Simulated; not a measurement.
**Geometry relaxation, with input and output: V$_{3}$Au**

The run: geometry relaxation of V$_{3}$Au (Im-3m, 4 atoms in the cell). Method and program: DFT PBEsol, scalar-relativistic, plane waves, PAW, no spin polarisation.

The structure was made by swapping elements on the sites of another compound; it need not be a known phase. It belongs to a series of runs on one base structure; here: Sb -> V on all its sites, cell and atoms relaxed. Figures and captions count atoms from 1; the log counts them from 0 in places.

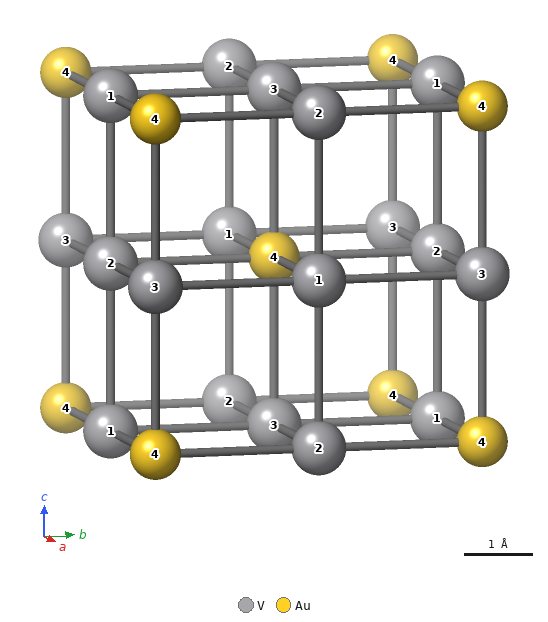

Figure 1. The starting structure (ball-and-stick view of the cell 2 times as large as that of the calculation, set on its symmetry axes, seen slightly off an axis; atoms are numbered from 1 in the order of the input). An atom can appear more than once, as a periodic image. Near neighbours in the periodic cell (some may lie outside the picture): V has 2 Au at 2.50 Å and 4 V at 2.50 Å; Au has 6 V at 2.50 Å.

## Input
```yaml
crystal:
  lattice:
    - [-2.5008270938, 2.5008270938, 2.5008270938]
    - [2.5008270938, -2.5008270938, 2.5008270938]
    - [2.5008270938, 2.5008270938, -2.5008270938]
  atoms:
    - { symbol: V, position: [0.0, 0.5, 0.5] }
    - { symbol: V, position: [0.5, 0.0, 0.5] }
    - { symbol: V, position: [0.5, 0.5, 0.0] }
    - { symbol: Au, position: [0.0, 0.0, 0.0] }
basis:
  ecutwfc: 420
kpoints:
  mp_grid: { grid: [12, 12, 12] }
hamiltonian:
  xc: pbesol
scf:
  occupations: { method: gaussian, width: 0.1 }
output:
  forces: true
  stress: true
  eigenvalues: true
  write_density: true
  write_potential: true
  elf: true
  volumetric_format: npy
relax:
  adjacent_minimum: "off"
  f_tol: 0.01
  max_steps: 60
  cell: { stress_tol: 0.1 }
```

Run on 1 thread of Arm Neoverse V1, 24 GiB of memory available, shared host.

Launched with:
```bash
dft run input.yaml --threads 1 --pin off --max-ram 2560MiB --backend cpu --events-out ev --progress --plain --runs-dir out
```

## Log
```
Engine: dft, aarch64-unknown-linux-gnu
Pseudopotentials: kind: paw
Pseudopotential: V, paw, valence charge 13, recommended cutoff 420 eV (normal), V.paw
Pseudopotential: Au, paw, valence charge 19, recommended cutoff 420 eV (normal), Au.paw
Functional definition: PBEsol
  exchange = pbesol_x
  correlation = pbesol_c
Crystal: 4 atoms, lattice volume = 62.562 Å³
Basis set: ecut = 420 eV, 1205 PW (Γ), exchange–correlation on 60×60×60 points (8 copies of the dense FFT grid, shifted against one another)
Bands: 35, of which v1, the nominal top of the filled ones, is band 29 counted from 1 (28 counted from 0)
Symmetry: 48 space group operations
Space group: Im-3m (ITA 229), of the structure as read, at distance tolerance 4.0e-5 Å
k-points: 72 of 1728
Non-local potential: V, projectors of the file, l = 0: 3, l = 1: 2, l = 2: 3, l = 3: 1
Non-local potential: Au, projectors of the file, l = 0: 3, l = 1: 2, l = 2: 2, l = 3: 1
PAW form: soft (Blöchl's): semilocal exchange-correlation on the pseudo side does not see the compensation charge
PAW frozen core: V, regenerated for the run's functional, and the local potential with it (the file was generated under x = pbe(κ = 0.804, μ = 0.2195149727645171), c = pbe(β = 0.06672455060314922))
PAW frozen core: Au, regenerated for the run's functional, and the local potential with it (the file was generated under x = pbe(κ = 0.804, μ = 0.2195149727645171), c = pbe(β = 0.06672455060314922))
PAW one-centre angular grid: V, 590 points (default); XC on 64 Gauss nodes
PAW one-centre angular grid: Au, 590 points (default); XC on 64 Gauss nodes
Initial density: superposition of atomic densities (neutral atoms: chi_scale 0, normalization atom), corrected by the library's trained network
Initial wavefunctions: pseudopotential atomic-orbital guess
Functional: x = pbesol(κ = 0.804, μ = 0.12345679012345678), c = pbesol(β = 0.046)
SCF iter   1: F=—  HF=-21659.715509 eV  |F-HF|=—  |Δ(HF+E_count)|=         —  Δρ=1.09e-2  dr2=7.64e-2  ethr=1.77e-3  ⟨swp⟩=4.1  Hψ=7816  notcnv=0
preconditioner: auto → Kerker (q_TF=auto, 2.694 Å⁻¹)  [metal: Δε(μ)=0.025 eV  Ē_g=4.493 eV  σ=0.100 eV  W_gap=0.14  n_scr=18 (ndim 8)  ℏωp=23.9 eV  f_vac=0.000  D(μ)=5.12/eV (n_scr^D=54)]
SCF iter   2: F=—  HF=-21659.701215 eV  |F-HF|=—  |Δ(HF+E_count)|=   1.43e-2  Δρ=4.75e-3  dr2=1.54e-2  ethr=1.32e-4  ⟨swp⟩=2.1  Hψ=3466  notcnv=0
SCF iter   3: F=—  HF=-21659.698348 eV  |F-HF|=—  |Δ(HF+E_count)|=   2.87e-3  Δρ=1.14e-3  dr2=7.65e-4  ethr=2.66e-5  ⟨swp⟩=2.0  Hψ=3147  notcnv=0  defer=1
SCF iter   4: F=—  HF=-21659.698218 eV  |F-HF|=—  |Δ(HF+E_count)|=   1.30e-4  Δρ=2.16e-4  dr2=3.43e-5  ethr=1.32e-6  ⟨swp⟩=2.1  Hψ=4373  notcnv=0  defer=1
SCF iter   5: F=—  HF=-21659.698213 eV  |F-HF|=—  |Δ(HF+E_count)|=   4.16e-6  Δρ=7.17e-5  dr2=2.36e-6  ethr=5.91e-8  ⟨swp⟩=2.0  Hψ=3410  notcnv=0  defer=1
SCF iter   6: F=—  HF=-21659.698213 eV  |F-HF|=—  |Δ(HF+E_count)|=   2.59e-7  Δρ=1.55e-5  dr2=1.72e-7  ethr=4.07e-9  ⟨swp⟩=3.0  Hψ=4821  notcnv=0  defer=1
SCF iter   7: F=-21659.698213 eV  HF=-21659.698213 eV  |F-HF|=5.35e-9  |Δ(HF+E_count)|=   2.92e-8  Δρ=4.96e-6  dr2=9.01e-9  ethr=1.72e-10  ⟨swp⟩=8.8  Hψ=14742  notcnv=0
SCF 1 converged in 7 iterations: F = -21659.698213 eV  dr2 = 9.01e-9
  greatest PAW one-centre occupation: 1.001 electrons in one spin orbital (limit 2), on the Au atom at site 3 (counted from 0), in its partial waves of l = 0
relax step   1: F+E_penalty+E_count = -21659.69821316 eV  Δ(F+E_penalty+E_count) = +0.000e0 eV  max|allowed force component| = 2.484e-29 eV/Å  Δτ_max = 0.0000 Å  P = +0.082 GPa  Ω = 62.562 Å³  (7 SCF iters, dr2 threshold 1.00e-7 eV, accepted)
Initial density: handed on by an earlier stage of this run
Initial wavefunctions: pseudopotential atomic-orbital guess (no wavefunctions were taken with the density)
iter 1 solved again at ethr=6.27e-8 eV; its pass at ethr=3.10e-3 eV (dr2=3.63e-5 eV) is discarded
SCF iter   1: F=—  HF=-21659.698221 eV  |F-HF|=—  |Δ(HF+E_count)|=         —  Δρ=5.00e-6  dr2=9.83e-9  ethr=6.27e-8  ⟨swp⟩=3.1  Hψ=14391  notcnv=0
preconditioner: auto → Kerker (q_TF=auto, 2.694 Å⁻¹)  [metal: Δε(μ)=0.013 eV  Ē_g=4.545 eV  σ=0.100 eV  W_gap=0.08  n_scr=18 (ndim 8)  ℏωp=23.9 eV  f_vac=0.000  D(μ)=5.05/eV (n_scr^D=54)]
SCF iter   2: F=—  HF=-21659.698213 eV  |F-HF|=—  |Δ(HF+E_count)|=   7.55e-6  Δρ=2.45e-6  dr2=2.23e-9  ethr=1.70e-11  ⟨swp⟩=2.9  Hψ=4897  notcnv=0
SCF iter   3: F=—  HF=-21659.698213 eV  |F-HF|=—  |Δ(HF+E_count)|=  4.73e-10  Δρ=9.79e-7  dr2=5.05e-10  ethr=3.85e-12  ⟨swp⟩=2.1  Hψ=3335  notcnv=0
iter 4 did not close the SCF: its close was put off for the readings that it lacked (scf_convergence_deferred on its scf_iter line)
SCF iter   4: F=-21659.698213 eV  HF=-21659.698213 eV  |F-HF|=7.28e-12  |Δ(HF+E_count)|=  3.64e-11  Δρ=2.09e-7  dr2=1.76e-11  ethr=1.00e-12  ⟨swp⟩=2.2  Hψ=3103  notcnv=0
iter 5 did not close the SCF: its close was put off for the readings that it lacked (scf_convergence_deferred on its scf_iter line)
SCF iter   5: F=-21659.698213 eV  HF=-21659.698213 eV  |F-HF|=0.00e0  |Δ(HF+E_count)|=  7.28e-12  Δρ=7.39e-8  dr2=2.61e-12  ethr=1.00e-12  ⟨swp⟩=1.0  Hψ=2520  notcnv=0
iter 6 did not close the SCF: its close was put off for the readings that it lacked (scf_convergence_deferred on its scf_iter line)
SCF iter   6: F=-21659.698213 eV  HF=-21659.698213 eV  |F-HF|=0.00e0  |Δ(HF+E_count)|=  7.28e-12  Δρ=1.26e-8  dr2=1.13e-13  ethr=1.00e-12  ⟨swp⟩=1.0  Hψ=2520  notcnv=0
iter 7 did not close the SCF: its close was put off for the readings that it lacked (scf_convergence_deferred on its scf_iter line)
SCF iter   7: F=-21659.698213 eV  HF=-21659.698213 eV  |F-HF|=3.64e-12  |Δ(HF+E_count)|=  7.28e-12  Δρ=3.57e-9  dr2=5.35e-15  ethr=1.00e-12  ⟨swp⟩=1.0  Hψ=2520  notcnv=0
SCF iter   8: F=-21659.698213 eV  HF=-21659.698213 eV  |F-HF|=1.09e-11  |Δ(HF+E_count)|=  3.64e-12  Δρ=1.44e-9  dr2=8.83e-16  ethr=1.00e-12  ⟨swp⟩=2.2  Hψ=7443  notcnv=0
SCF 2 converged in 8 iterations: F = -21659.698213 eV  dr2 = 8.83e-16
relax step   2: F+E_penalty+E_count = -21659.69821316 eV  Δ(F+E_penalty+E_count) = -4.118e-9 eV  max|allowed force component| = 2.535e-29 eV/Å  Δτ_max = 0.0000 Å  P = +0.082 GPa  Ω = 62.562 Å³  stress off target by 8.19e-2 GPa  SCF on the basis re-selected at this cell (its energy is not comparable with the rows above)  (8 SCF iters)
```

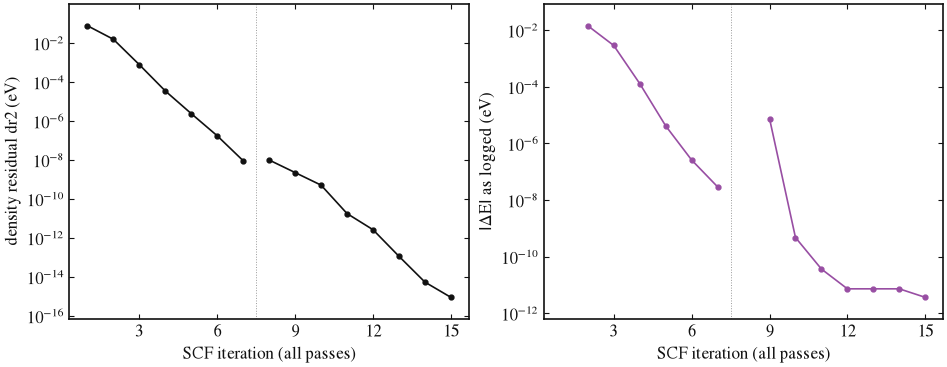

Figure 2. Convergence of the self-consistent field: density residual dr2 and size of the energy change against the SCF iteration. The dotted lines part the SCF passes of the relaxation: geometry steps, rejected trials and re-solves on a re-selected basis. The passes take 7 and 8 iterations.

```
basis re-selected at this cell: Δ(F+E_penalty+E_count) = -4.118e-9 eV, ΔP = -0.000 GPa vs the last step (what re-selecting the basis moved, of the pressure what is left beyond the Pulay correction that the steps carried, after the strain that the cell walked since its last selection, with what the two solves' SCF thresholds leave and, on support functions, any second-order correction that the steps lacked; it is no measure of the basis error at this ecutwfc). This SCF's stress stands 8.19e-2 GPa from its target on what of the cell is left free (relax.cell.stress_tol is 1.00e-1 GPa) and its largest allowed force component is 2.53e-29 eV/Å (relax.f_tol is 1.00e-2 eV/Å): within both
SCF converged after 8 iterations
Free energy (F): -21659.698213 eV
Harris-Foulkes:  -21659.698213 eV  (|F-HF|=1.09e-11)
Internal energy: -21659.672963 eV  (E = F + TS)
E sigma→0 (E₀):  -21659.685588 eV
Entropy (-TS):   -0.025251 eV (-6.313 meV/atom)
Fermi energy:    16.623066 eV
--- Per-component energies (eV) ---
  E_band       = -757.814154
  E_kinetic    = 1614.570067
  E_local      = -5002.912754  (includes V_loc(G=0)·N_el)
  E_nonlocal   = -50.597202
  E_hartree    = 2204.768233
  E_xc         = -614.044352
  E_vxc        = -767.947352  (∫ρ·V_xc dr)
  E_paw        = -12827.423925  (= ΣΔE_a)
  E_vpaw       = -960.465567  (= ΣTr[D̂ρ^β])
  E_aug_tail   = 0.002188  (compensation charges beyond the density's cutoff)
  E_ewald      = -6984.793735
  E_core_change = 0.758516  (= ΣΔE_core)
  E_smearing   = -0.025251  (= −TS)
  E_closure    = -0.000000  (closes the sum)
  Σ components = -21659.698213   (vs F -21659.698213, Δ=0.00e0)
--- Forces (eV/Å), atoms counted from 1 ---
  atom   1  V     -0.00000000    -0.00000000     0.00000000
  atom   2  V      0.00000000     0.00000000    -0.00000000
  atom   3  V      0.00000000    -0.00000000     0.00000000
  atom   4  Au    -0.00000000     0.00000000    -0.00000000
  max |Σ_I F_I| component: 6.77e-29 eV/Å
--- Stress (GPa, compression-positive) ---
        0.081913       0.000000       0.000000
       -0.000000       0.081913       0.000000
       -0.000000      -0.000000       0.081913
  P = ⅓ Tr σ = 0.0819 GPa (0.819 kbar)
--- Band table (eV; the first three rows and the last of 72) ---
  k-point 0: bands = ["-90.3354", "-47.3951", "-47.2002", "-47.2002", "-41.7161", "-41.7161", "-41.7161", "-21.6037", "-21.6037", "-21.6037", "-21.4054", "-21.4054", "-21.4054", "-20.7659", "-20.7659", "-20.7659", "8.3990", "10.1773", "10.1773", "10.1773", "10.1918", "10.1918", "14.6994", "14.9000", "14.9000", "15.5620", "15.5620", "15.5620", "17.9245", "17.9245", "17.9245", "19.1090", "19.1090", "19.1090", "19.6557"]
  k-point 1: bands = ["-90.3354", "-47.3922", "-47.2032", "-47.2005", "-41.7161", "-41.7158", "-41.7157", "-21.6040", "-21.5906", "-21.5897", "-21.4079", "-21.4058", "-21.4052", "-20.7812", "-20.7803", "-20.7662", "8.4974", "10.1990", "10.2063", "10.2257", "10.2286", "10.2384", "14.7045", "14.9133", "14.9516", "15.4786", "15.4954", "15.5753", "17.7967", "17.8506", "17.8646", "19.0163", "19.0632", "19.0717", "19.1121"]
  k-point 2: bands = ["-90.3354", "-47.3839", "-47.2119", "-47.2012", "-41.7162", "-41.7148", "-41.7147", "-21.6048", "-21.5523", "-21.5487", "-21.4144", "-21.4068", "-21.4047", "-20.8258", "-20.8222", "-20.7669", "8.7820", "10.2517", "10.2593", "10.3618", "10.3718", "10.3774", "14.6336", "14.9586", "15.1026", "15.2315", "15.3946", "15.6132", "17.4204", "17.6958", "17.7003", "18.3612", "18.6823", "18.8702", "18.9455"]
  k-point 71: bands = ["-90.3354", "-47.3270", "-47.3270", "-47.1409", "-41.7166", "-41.7166", "-41.7166", "-21.6422", "-21.6422", "-21.6422", "-21.3713", "-21.3713", "-21.3713", "-20.7683", "-20.7683", "-20.7683", "10.0414", "10.0414", "10.9254", "10.9254", "10.9254", "11.1909", "14.2750", "14.2750", "15.0040", "15.3738", "15.3738", "15.3738", "15.8790", "15.8790", "15.8790", "17.5225", "17.5225", "17.5225", "19.2018"]
--- Relaxed structure (1 steps of the walk, 1 accepted, 1 SCFs on fresh bases) ---
  F+E_penalty+E_count = -21659.69821316 eV   max|allowed force component| = 2.535e-29 eV/Å   (the final SCF, on the basis selected at the relaxed cell)
  cell:  # Å, volume = 62.5621 Å³
    - [-2.5008270938, 2.5008270938, 2.5008270938]
    - [2.5008270938, -2.5008270938, 2.5008270938]
    - [2.5008270938, 2.5008270938, -2.5008270938]
  atoms:
    - { symbol: V, position: [0.0, 0.5, 0.5] }
    - { symbol: V, position: [0.5, 0.0, 0.5] }
    - { symbol: V, position: [0.5, 0.5, 0.0] }
    - { symbol: Au, position: [0.0, 0.0, 0.0] }
```

## Trajectory as extended XYZ (Å, eV, eV/Å), 2 frames, from step=1 to step=2
```
4
Lattice="-2.5008 2.5008 2.5008 2.5008 -2.5008 2.5008 2.5008 2.5008 -2.5008" Properties=species:S:1:pos:R:3:forces:R:3 step=1 energy=-21659.69821 pressure_GPa=0.08
V     2.5008    0.0000    0.0000    0.0000   0.0000   0.0000
V     0.0000    2.5008    0.0000    0.0000   0.0000   0.0000
V     0.0000    0.0000    2.5008    0.0000   0.0000   0.0000
Au    0.0000    0.0000    0.0000    0.0000   0.0000   0.0000
4
Lattice="-2.5008 2.5008 2.5008 2.5008 -2.5008 2.5008 2.5008 2.5008 -2.5008" Properties=species:S:1:pos:R:3:forces:R:3 step=2 energy=-21659.69821 pressure_GPa=0.08
V     2.5008    0.0000    0.0000    0.0000   0.0000   0.0000
V     0.0000    2.5008    0.0000    0.0000   0.0000   0.0000
V     0.0000    0.0000    2.5008    0.0000   0.0000   0.0000
Au    0.0000    0.0000    0.0000    0.0000   0.0000   0.0000
```

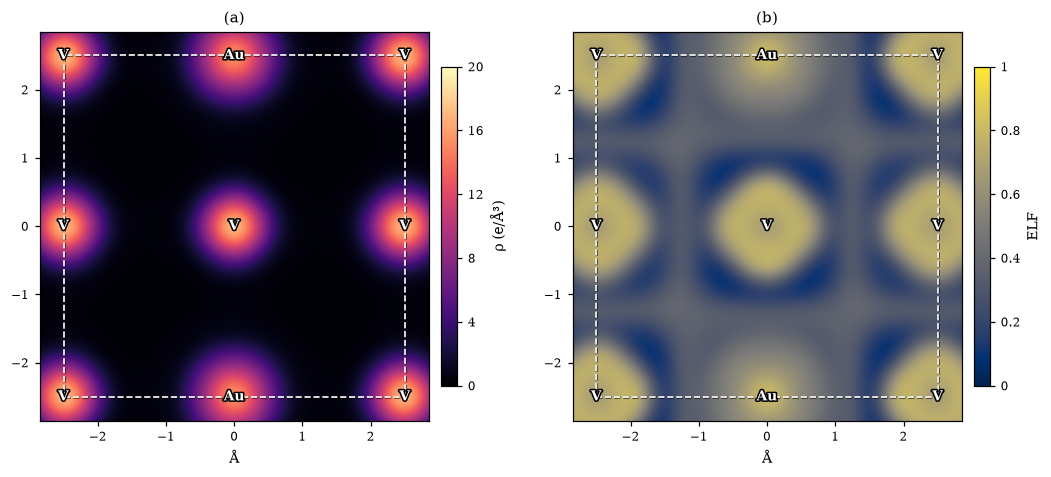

Figure 3. (a) valence pseudo-density; (b) ELF on the (010) plane of the conventional cell. V–V (2.50 Å): ρ at the midpoint is about 0.37 e/Å³; the ELF is about 0.30 at the midpoint; no localised pair between them. V–Au (2.50 Å): ρ is about 0.47 e/Å³ halfway; the ELF is about 0.30 at the midpoint; no localised pair between them. Away from the nuclei the density in this plane falls to 0.18 e/Å³ at its lowest. The strong features right at V and Au lie inside the PAW spheres (semicore, d or f shells) and say nothing about bonding. Core electrons are frozen (PAW), so the fields are smoothed inside the atomic spheres.

## Key numbers

| quantity | value |
| --- | --- |
| outcome | converged |
| space group (tolerance 0.01 Å) | Im-3m (229) |
| electrons treated | 58 |
| free energy | −21659.6982 eV |
| Fermi energy | 16.623 eV |
| gap on the k-point mesh | none (metallic) |
| pressure | 0.08 GPa |
| final volume | 62.56 Å³ |
| largest force (length of the vector) at the end | under 0.001 eV/Å |
| final cell | a = 4.332 Å, b = 4.332 Å, c = 4.332 Å, α = 109.47°, β = 109.47°, γ = 109.47° |
| wall time | 19 s |
| peak memory | 0.42 GiB |

## Remarks

The run has no spin polarisation, so a magnetic state may lie lower. Spin–orbit coupling is left out, which matters for Au.
